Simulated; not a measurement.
# SiC+ (doublet): correlated methods under varied settings at distance Si1–C2 = 2.579 Å

Aim: run SiC+ (doublet) at one geometry under a spread of methods and options, and see what each costs and gives.

The runs use an electronic-structure code, Gaussian basis; the settings change from run to run.

22 further runs of the same task are left out: 2 for a known fault of the program, 15 that didn't finish, 5 set aside as unsound or not needed.

## Step 1: The geometry

The geometry derives from a PBE0/def2-TZVP stationary point (not a proven minimum). One bond is set to the value named and the two fragments are kept rigid.

2 atoms, charge 1, spin multiplicity 2.

Atoms are counted from 1 here; the program's logs count them from 0.

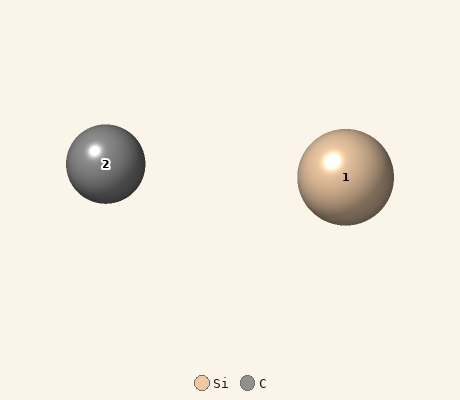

The geometry (silicon light orange, carbon grey); atoms are numbered from 1 in the order of the file.

## Step 2: MRCISD+Q(1,3)/cc-pVDZ

in.yaml

```yaml
crystal:
  periodic: [false, false, false]
  atoms:
    - {symbol: Si, position_ang: [0.000000, 0.000000, 0.000000]}
    - {symbol: C, position_ang: [0.000000, 0.000000, 2.579000]}
basis:
  gaussian: {orbitals: cc-pVDZ}
total_charge: 1
magnetization: {spin_polarized: false, initial_magnetization: 1}
correlation: {method: fic_mrcisd_q, electrons: outside_noble_gas, active_space: {window: {electrons: 1, orbitals: 3}}}
scf: {lower_state_search: full}
```

Launch:

```sh
$ dft run in.yaml --threads 1 --pin off --events-out ev --progress --plain --max-ram 2393MiB
```

The program printed, shortened:

```text
Functional definition: HF
  name "HF"
  cite "Fock, Z. Phys. 61, 126 (1930) doi:10.1007/BF01340294"
  parent pbe
[...]
318 factors; integrals over basis functions are off by at most 8.1e-4 eV
[...]
mean field -8877.26661652 eV, -326.2335309296 hartree, gradient 2.2e-6 eV, S^2 0.750000; 17 other end points of the search recorded, 0 dependent functions left out
reference -8877.26661652 eV, -326.2335309296 hartree; 10, 9 occupied and 22, 23 virtual orbitals, 318 factors
state -8877.26661652 eV, -326.2335309296 hartree
contracted CI cycle   1: correlation 0.00000000 eV, 0.0000000000 hartree, residual 1.35e1 eV
contracted CI cycle   2: correlation -4.18825378 eV, -0.1539154875 hartree, residual 2.93e0 eV
contracted CI cycle   3: correlation -4.43353235 eV, -0.1629293086 hartree, residual 1.07e0 eV
contracted CI cycle   4: correlation -4.46507313 eV, -0.1640884110 hartree, residual 3.42e-1 eV
contracted CI cycle   5: correlation -4.46801702 eV, -0.1641965969 hartree, residual 1.09e-1 eV
contracted CI cycle   6: correlation -4.46836294 eV, -0.1642093093 hartree, residual 4.77e-2 eV
contracted CI cycle   7: correlation -4.46846101 eV, -0.1642129134 hartree, residual 3.37e-2 eV
contracted CI cycle   8: correlation -4.46850674 eV, -0.1642145938 hartree, residual 2.18e-2 eV
contracted CI cycle   9: correlation -4.46852326 eV, -0.1642152010 hartree, residual 9.85e-3 eV
contracted CI cycle  10: correlation -4.46852595 eV, -0.1642152999 hartree, residual 3.55e-3 eV
[...]
contracted CI cycle   2: correlation -3.95752859 eV, -0.1454364932 hartree, residual 2.77e0 eV
contracted CI cycle   3: correlation -4.17959743 eV, -0.1535973726 hartree, residual 1.17e0 eV
contracted CI cycle   4: correlation -4.21796654 eV, -0.1550074115 hartree, residual 4.25e-1 eV
contracted CI cycle   5: correlation -4.22419205 eV, -0.1552361947 hartree, residual 2.30e-1 eV
contracted CI cycle   6: correlation -4.22627532 eV, -0.1553127532 hartree, residual 1.62e-1 eV
contracted CI cycle   7: correlation -4.22723055 eV, -0.1553478574 hartree, residual 8.91e-2 eV
contracted CI cycle   8: correlation -4.22752688 eV, -0.1553587474 hartree, residual 4.79e-2 eV
contracted CI cycle   9: correlation -4.22760148 eV, -0.1553614889 hartree, residual 2.35e-2 eV
contracted CI cycle  10: correlation -4.22762048 eV, -0.1553621869 hartree, residual 1.21e-2 eV
contracted CI cycle  11: correlation -4.22762548 eV, -0.1553623708 hartree, residual 6.56e-3 eV
contracted CI cycle  12: correlation -4.22762723 eV, -0.1553624350 hartree, residual 4.03e-3 eV
contracted CI cycle  13: correlation -4.22762790 eV, -0.1553624598 hartree, residual 2.41e-3 eV
contracted CI cycle  14: correlation -4.22762814 eV, -0.1553624685 hartree, residual 1.40e-3 eV
contracted CI cycle  15: correlation -4.22762821 eV, -0.1553624711 hartree, residual 6.93e-4 eV
state -8876.73041708 eV, -326.2138259635 hartree; corrected -8881.57990370 eV, -326.3920413101 hartree
state -8877.26661652 eV, -326.2335309296 hartree; corrected -8882.43789902 eV, -326.4235720563 hartree
WARN: 2 active orbitals are nearly empty or full. The corrections depend on them more than the energy does, and are more stable in an active space without them
Total energy: -8882.43789902 eV, -326.4235720563 hartree
```

Run time: 2.2 s. Hardware: 1 thread of AMD EPYC 7R43, shared host.

From the report: 2 determinants; active occupations 1.00, 0.00, 0.00. The report marks this result as in doubt.

## Step 3: MRCISD+Q(relaxed)(5,3)/cc-pVDZ

in.yaml

```yaml
crystal:
  periodic: [false, false, false]
  atoms:
    - {symbol: Si, position_ang: [0.000000, 0.000000, 0.000000]}
    - {symbol: C, position_ang: [0.000000, 0.000000, 2.579000]}
basis:
  gaussian: {orbitals: cc-pVDZ, fitting: {mean_field: def2-universal-jkfit}}
total_charge: 1
magnetization: {spin_polarized: false, initial_magnetization: 1}
correlation: {method: fic_mrcisd_q_relaxed, electrons: valence, active_space: {window: {electrons: 5, orbitals: 3}}}
scf: {lower_state_search: off}
```

Same command.

The program printed, shortened:

```text
Functional definition: HF
  name "HF"
  cite "Fock, Z. Phys. 61, 126 (1930) doi:10.1007/BF01340294"
  parent pbe
[...]
203 factors; integrals over basis functions are off by at most 3.2e-2 eV
[...]
mean field -8877.26663446 eV, -326.2335315890 hartree, gradient 1.4e-6 eV, S^2 0.750000; 0 other end points of the search recorded, 0 dependent functions left out
reference -8877.26663446 eV, -326.2335315890 hartree; 10, 9 occupied and 22, 23 virtual orbitals, 203 factors
state -8877.26663446 eV, -326.2335315890 hartree
contracted CI cycle   1: correlation 0.00000000 eV, 0.0000000000 hartree, residual 1.35e1 eV
contracted CI cycle   2: correlation -4.14370830 eV, -0.1522784712 hartree, residual 3.10e0 eV
contracted CI cycle   3: correlation -4.44287063 eV, -0.1632724840 hartree, residual 1.20e0 eV
contracted CI cycle   4: correlation -4.48726950 eV, -0.1649041125 hartree, residual 4.52e-1 eV
[...]
contracted CI cycle   7: correlation -4.49748149 eV, -0.1652793962 hartree, residual 6.91e-2 eV
contracted CI cycle   8: correlation -4.49763880 eV, -0.1652851773 hartree, residual 3.35e-2 eV
contracted CI cycle   9: correlation -4.49766678 eV, -0.1652862056 hartree, residual 1.33e-2 eV
contracted CI cycle  10: correlation -4.49767213 eV, -0.1652864022 hartree, residual 6.42e-3 eV
contracted CI cycle  11: correlation -4.49767410 eV, -0.1652864746 hartree, residual 4.76e-3 eV
contracted CI cycle  12: correlation -4.49767515 eV, -0.1652865132 hartree, residual 2.81e-3 eV
contracted CI cycle  13: correlation -4.49767539 eV, -0.1652865221 hartree, residual 1.17e-3 eV
state -8877.26663446 eV, -326.2335315890 hartree; corrected -8882.52008920 eV, -326.4265924897 hartree
WARN: 2 active orbitals are nearly empty or full. The corrections depend on them more than the energy does, and are more stable in an active space without them
Total energy: -8882.52008920 eV, -326.4265924897 hartree
Checks for a lower state left out: stability, starts, cluster_reference, orbital_swaps, neighbouring_geometries, increment
```

Run time: 0.42 s. Hardware: 1 thread of AMD EPYC 7R43, shared host.

From the report: 1 determinant; active occupations 2.00, 2.00, 1.00. The report marks this result as in doubt.

## Step 4: MRCISD+Q(3,2)/6-31G

in.yaml

```yaml
crystal:
  periodic: [false, false, false]
  atoms:
    - {symbol: Si, position_ang: [0.000000, 0.000000, 0.000000]}
    - {symbol: C, position_ang: [0.000000, 0.000000, 2.579000]}
basis:
  gaussian: {orbitals: 6-31G, fitting: {mean_field: def2-universal-jkfit}}
total_charge: 1
magnetization: {spin_polarized: false, initial_magnetization: 1}
correlation: {method: fic_mrcisd_q, electrons: all, active_space: {window: {electrons: 3, orbitals: 2}}}
```

Launched as before.

The program printed, shortened:

```text
Functional definition: HF
  name "HF"
  cite "Fock, Z. Phys. 61, 126 (1930) doi:10.1007/BF01340294"
  parent pbe
[...]
203 factors; integrals over basis functions are off by at most 2.8e-3 eV
[...]
mean field -8876.33988744 eV, -326.1994742642 hartree, gradient 1.0e-6 eV, S^2 0.750000; 13 other end points of the search recorded, 0 dependent functions left out
reference -8876.33988744 eV, -326.1994742642 hartree; 10, 9 occupied and 12, 13 virtual orbitals, 203 factors
state -8876.33988744 eV, -326.1994742642 hartree
contracted CI cycle   1: correlation 0.00000000 eV, 0.0000000000 hartree, residual 1.14e1 eV
contracted CI cycle   2: correlation -2.86212775 eV, -0.1051812547 hartree, residual 3.59e0 eV
contracted CI cycle   3: correlation -3.12201491 eV, -0.1147319317 hartree, residual 1.42e0 eV
contracted CI cycle   4: correlation -3.17095418 eV, -0.1165304167 hartree, residual 6.41e-1 eV
[...]
contracted CI cycle  10: correlation -3.04589281 eV, -0.1119344960 hartree, residual 6.31e-2 eV
contracted CI cycle  11: correlation -3.04599003 eV, -0.1119380690 hartree, residual 2.68e-2 eV
contracted CI cycle  12: correlation -3.04600658 eV, -0.1119386772 hartree, residual 1.23e-2 eV
contracted CI cycle  13: correlation -3.04601092 eV, -0.1119388367 hartree, residual 8.14e-3 eV
contracted CI cycle  14: correlation -3.04601377 eV, -0.1119389412 hartree, residual 6.76e-3 eV
contracted CI cycle  15: correlation -3.04601479 eV, -0.1119389789 hartree, residual 2.90e-3 eV
contracted CI cycle  16: correlation -3.04601496 eV, -0.1119389851 hartree, residual 1.10e-3 eV
state -8875.87864062 eV, -326.1825237561 hartree; corrected -8880.03180701 eV, -326.3351498057 hartree
state -8876.33988744 eV, -326.1994742642 hartree; corrected -8880.07010868 eV, -326.3365573663 hartree
WARN: 1 active orbitals are nearly empty or full. The corrections depend on them more than the energy does, and are more stable in an active space without them
Total energy: -8880.07010868 eV, -326.3365573663 hartree
```

Run time: 1.2 s. Hardware: 1 thread of AMD EPYC 7R43, shared host.

From the report: 1 determinant; active occupations 2.00, 1.00. The report marks this result as in doubt.

## Step 5: CCSD(T) on ROHF/cc-pVDZ

in.yaml

```yaml
crystal:
  periodic: [false, false, false]
  atoms:
    - {symbol: Si, position_ang: [0.000000, 0.000000, 0.000000]}
    - {symbol: C, position_ang: [0.000000, 0.000000, 2.579000]}
basis:
  gaussian: {orbitals: cc-pVDZ}
total_charge: 1
magnetization: {spin_polarized: false, initial_magnetization: 1}
correlation: {method: ccsd_t, electrons: outside_noble_gas}
scf: {lower_state_search: off}
```

The command is unchanged.

The program printed, shortened:

```text
Functional definition: HF
  name "HF"
  cite "Fock, Z. Phys. 61, 126 (1930) doi:10.1007/BF01340294"
  parent pbe
[...]
318 factors; integrals over basis functions are off by at most 8.1e-4 eV
[...]
mean field -8877.26661652 eV, -326.2335309296 hartree, gradient 2.2e-6 eV, S^2 0.750000; 0 other end points of the search recorded, 0 dependent functions left out
6 core orbitals not correlated: weight in the atoms' cores, before any rotation towards them, 1.000 or more for the frozen orbitals, at most 0.000 for the correlated occupied ones
reference -8877.26661652 eV, -326.2335309296 hartree; 4, 3 occupied and 22, 23 virtual orbitals, 318 factors
second order -3.45675537 eV of doubles, -0.07043676 eV of singles
cycle   1  -4.32040002 eV  change   -7.9e-1 eV  update   1.0e-1
[...]
cycle  16  -4.91735444 eV  change   -8.7e-6 eV  update   6.5e-6
perturbative correction -0.21676049 eV, -0.0079658011 hartree
Total energy: -8882.40073145 eV, -326.4222061734 hartree
Checks for a lower state left out: stability, starts, cluster_reference, orbital_swaps, neighbouring_geometries, increment
```

Wall time 0.51 s (1 thread of AMD EPYC 7R43, shared host).

From the report: correlation -5.1341 eV; T1 0.057; largest double amplitude 0.22.

(Continued in part 2 of 2.)
